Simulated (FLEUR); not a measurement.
# MoPd: 5 runs along one coordinate

System: MoPd (R-3m, 2 atoms in the cell).
Method: Kohn-Sham DFT of a periodic cell, LDA, all-electron, no spin polarisation (FLEUR MaX-R8.1 (later development tree)).

The 5 runs differ only in the geometry, by an even scaling of the cell at fixed fractional positions. The structure derives from a Materials Project entry.

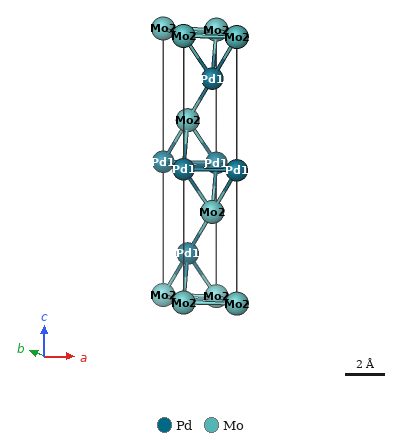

Figure 1. The structure of run 3 (ball-and-stick view of the cell 3 times as large as that of the calculation, set on its symmetry axes, seen slightly off an axis; atoms are numbered from 1 in the order of the input). An atom can appear more than once, as a periodic image.

### Input of run 3
```
<?xml version="1.0" encoding="UTF-8" standalone="no"?>
<fleurInput fleurInputVersion="0.39">
   <comment>
      MoPd                                                                                                
   </comment>
   <calculationSetup>
      <cutoffs Kmax="4.15" Gmax="12.9" GmaxXC="12.9" numbands="0"/>
      <scfLoop itmax="60" minDistance="0.00001" maxIterBroyd="15" imix="Anderson" alpha="0.05" precondParam="0.0" spinf="2.0" sdNocoIR="T"/>
      <coreElectrons ctail="T" frcor="F" kcrel="0" coretail_lmax="0"/>
      <xcFunctional name="vwn" relativisticCorrections="F"/>
      <magnetism jspins="1"/>
      <soc l_soc="F" theta="0.0" phi="0.0" spav="F"/>
      <expertModes spex="0" secvar="F"/>
      <geometryOptimization l_f="F" forcealpha="1.0" forcemix="BFGS" epsdisp="0.00001" epsforce="0.00001"/>
      <ldaU l_linMix="F" mixParam="0.05" spinf="1.0"/>
   </calculationSetup>
   <cell>
      <bzIntegration valenceElectrons="32.0" mode="hist" fermiSmearingEnergy="0.00183747">
         <kPointListSelection listName="default-1"/>
         <!-- k-points included here -->
         <xi:include xmlns:xi="http://www.w3.org/2001/XInclude" href="kpts.xml"> </xi:include>
      </bzIntegration>
      <!-- symmetry operations included here -->
      <xi:include xmlns:xi="http://www.w3.org/2001/XInclude" href="sym.xml"> </xi:include>
      <bulkLattice scale="1.0000000000">
         <bravaisMatrix>
            <row-1>    2.6223124085656075     1.5139927749759650     8.7773454429579765</row-1>
            <row-2>   -2.6223124085656075     1.5139927749759650     8.7773454429579765</row-2>
            <row-3>    0.0000000000000000    -3.0279855499519299     8.7773454429579765</row-3>
         </bravaisMatrix>
      </bulkLattice>
   </cell>
   <atomSpecies>
      <species name="Palladium (Pd)" element="Pd" atomicNumber="46">
         <mtSphere radius="2.36" gridPoints="803" logIncrement="0.016"/>
         <atomicCutoffs lmax="10" lnonsphr="10"/>
         <electronConfig flipSpins="F">
            <coreConfig>(1s1/2) (2s1/2) (2p1/2) (2p3/2) (3s1/2) (3p1/2) (3p3/2) (3d3/2) (3d5/2)</coreConfig>
            <valenceConfig>(4s1/2) (4p1/2) (4p3/2) (5s1/2) (4d3/2) (4d5/2)</valenceConfig>
            <stateOccupation state="(5s1/2)" spinUp="0.500000" spinDown="0.500000"/>
            <stateOccupation state="(4d3/2)" spinUp="1.800000" spinDown="1.800000"/>
            <stateOccupation state="(4d5/2)" spinUp="2.700000" spinDown="2.700000"/>
         </electronConfig>
         <energyParameters s="5" p="5" d="4" f="4"/>
         <lo type="SCLO" l="0" n="4" eDeriv="0"/>
         <lo type="SCLO" l="1" n="4" eDeriv="0"/>
         <lo type="SCLO" l="1" n="4" eDeriv="1"/>
         <lo type="SCLO" l="2" n="4" eDeriv="2"/>
         <lo type="SCLO" l="3" n="4" eDeriv="2"/>
      </species>
      <species name="Molybdenum (Mo)" element="Mo" atomicNumber="42">
         <mtSphere radius="2.36" gridPoints="803" logIncrement="0.016"/>
         <atomicCutoffs lmax="10" lnonsphr="10"/>
         <electronConfig flipSpins="F">
            <coreConfig>(1s1/2) (2s1/2) (2p1/2) (2p3/2) (3s1/2) (3p1/2) (3p3/2) (3d3/2) (3d5/2)</coreConfig>
            <valenceConfig>(4s1/2) (4p1/2) (4p3/2) (5s1/2) (4d3/2) (4d5/2)</valenceConfig>
            <stateOccupation state="(5s1/2)" spinUp="0.500000" spinDown="0.500000"/>
            <stateOccupation state="(4d3/2)" spinUp="1.000000" spinDown="1.000000"/>
            <stateOccupation state="(4d5/2)" spinUp="1.500000" spinDown="1.500000"/>
         </electronConfig>
         <energyParameters s="5" p="5" d="4" f="4"/>
         <lo type="SCLO" l="0" n="4" eDeriv="0"/>
         <lo type="SCLO" l="1" n="4" eDeriv="0"/>
         <lo type="SCLO" l="1" n="4" eDeriv="1"/>
         <lo type="SCLO" l="2" n="4" eDeriv="2"/>
         <lo type="SCLO" l="3" n="4" eDeriv="2"/>
      </species>
   </atomSpecies>
   <atomGroups>
      <atomGroup species="Palladium (Pd)">
         <relPos label="                   1">1.000/2.000 1.000/2.000 1.000/2.000</relPos>
         <force calculate="T" relaxXYZ="TTT"/>
      </atomGroup>
      <atomGroup species="Molybdenum (Mo)">
         <relPos label="                   2">.0000000000 .0000000000 .0000000000</relPos>
         <force calculate="T" relaxXYZ="TTT"/>
      </atomGroup>
   </atomGroups>
   <output dos="F" band="F" slice="F">
      <checks vchk="F" cdinf="F"/>
      <bandDOS minEnergy="-.5*Htr" maxEnergy="0.5*Htr" sigma="0.015" storeEVData="T"/>
      <vacuumDOS vacdos="F" integ="F" star="F" nstars="0" locx1="0.0" locy1="0.0" locx2="0.0" locy2="0.0" nstm="0" tworkf="0.0"/>
      <unfoldingBand unfoldBand="F" supercellX="1" supercellY="1" supercellZ="1"/>
      <plotting iplot="0" polar="F">
         <plot TwoD="T" vec1="  1.0  0.0  0.0" vec2="  0.0  1.0  0.0" vec3="  0.0  0.0  1.0" zero="  0.0  0.0  0.0" file="plot"/>
      </plotting>
      <chargeDensitySlicing numkpt="0" minEigenval="0.0" maxEigenval="0.0" nnne="0" pallst="F"/>
      <specialOutput eonly="F"/>
      <moessbauerParams electricFieldGradient="T" isomerShift="T" coreHyperfine="T" valenceHyperfine="T"/>
      <magneticCircularDichroism mcd="F" energyLo="-10.0" energyUp="0.0"/>
   </output>
  <!-- We include the file relax.xml here to enable relaxations (see documentation) -->
  <xi:include xmlns:xi="http://www.w3.org/2001/XInclude" href="relax.xml"> <xi:fallback/> </xi:include>
</fleurInput>
```

Command:
```bash
inpgen -f crystal.txt -profile fastHighL; fleur_MPI
```

Run 4 has the same physical settings and fractional positions; its lattice vectors (Å) are:
```
   1.405929    0.811713    4.705894
  -1.405929    0.811713    4.705894
   0.000000   -1.623427    4.705894
```

### Results, with one run withheld

| run | volume per atom (Å³) | free energy per atom, from the lowest run given (meV) |
| --- | --- | --- |
| 1 | 14.562 | 0.00 |
| 2 | 14.872 | 7.28 |
| 3 | 15.492 | 49.26 |
| 4 | 16.111 | ? |
| 5 | 16.421 | 165.91 |

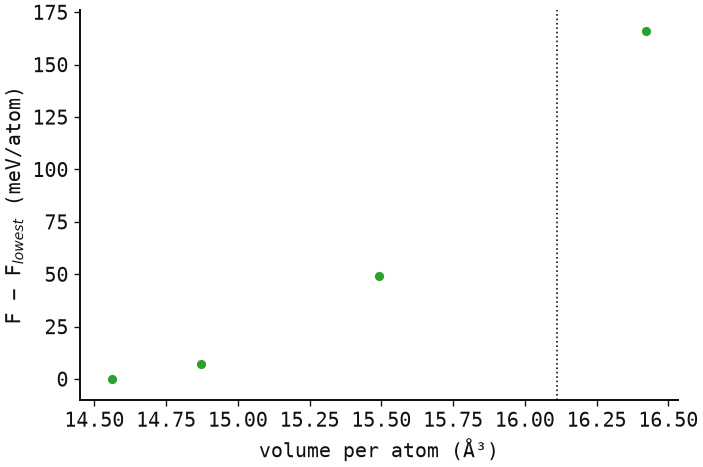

Figure 2. Free energy per atom of the runs given; the dotted line marks run 4.

Fit the runs given and predict run 4.

A quadratic polynomial in V^(−2/3) (the Birch–Murnaghan form), fitted to the 4 runs given, misses them by at most 0.14 meV per atom. With x = V^(−2/3) − 0.16219 Å⁻², it reads F = 33.496 − 11127 x + 9.1334e+05 x² (meV per atom). At run 4 it gives 120.72 meV per atom, and the run itself gives 120.97. The fit has no minimum inside this range.

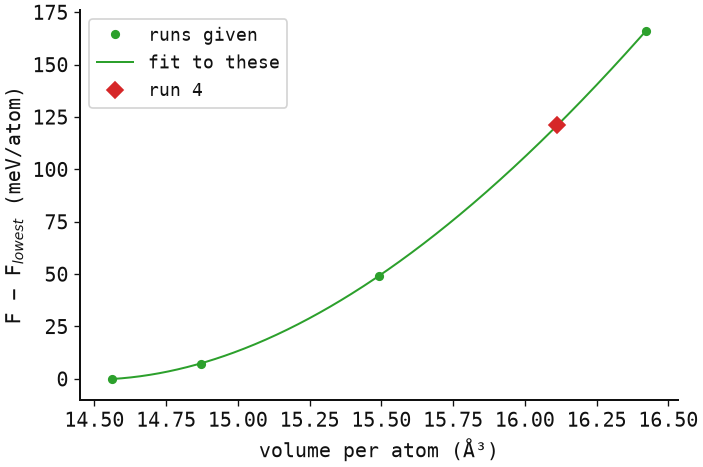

Figure 3. The fit and the withheld run.

### Output (run 4)
```
Welcome to FLEUR        (www.flapw.de)
      MaX-Release 8.1          (www.max-centre.eu)

 ========== k-point set info ==========
 Selected k-point list: default-1
 k-point list type: mesh
 11 x 11 x 11
 Number of k points: 146

 ------------Calculation Setup---------------------------
 Number of MPI-tasks      :            1
 Number of PE/node        :            1
 Number of OMP-threads    :            1
 Most efficient MPI parallelization for:
           1           2          73         146
 Additional eigenvalue parallelization possible
 Number of basis functions:          346
 Approximate size of matrices (H+S) per k-point:         0.002 GB
 --------------------------------------------------------

 Iteration:     1   Distance:      16.49429017 me/bohr^3

 Iteration:     2   Distance:      14.60147962 me/bohr^3

 Iteration:     3   Distance:       5.45023386 me/bohr^3

 Iteration:     4   Distance:       4.18262878 me/bohr^3

 Iteration:     5   Distance:       2.43325638 me/bohr^3

 Iteration:     6   Distance:       1.38659331 me/bohr^3

 Iteration:     7   Distance:       0.99086121 me/bohr^3

 Iteration:     8   Distance:       0.34020910 me/bohr^3

 Iteration:     9   Distance:       0.06409928 me/bohr^3

 Iteration:    10   Distance:       0.03314033 me/bohr^3

 Iteration:    11   Distance:       0.01329792 me/bohr^3

 Iteration:    12   Distance:       0.00728222 me/bohr^3

 Iteration:    13   Distance:       0.00057518 me/bohr^3

 Iteration:    14   Distance:       0.00056930 me/bohr^3

 Iteration:    15   Distance:       0.00007844 me/bohr^3

 Iteration:    16   Distance:       0.00006263 me/bohr^3

 Iteration:    17   Distance:       0.00004335 me/bohr^3

 Iteration:    18   Distance:       0.00001986 me/bohr^3

 Iteration:    19   Distance:       0.00000464 me/bohr^3

 ********************************************************************
 Run finished successfully
 Stop message:
   all done
 ********************************************************************
```

Run times: 5 timed runs behind this (LDA equation of state; inputs of 2 atoms) needed 2 to 2.3 min of wall time each (median 2.1 min), on one thread of Arm Neoverse V2. The hosts were shared with other jobs, which can slow a run.
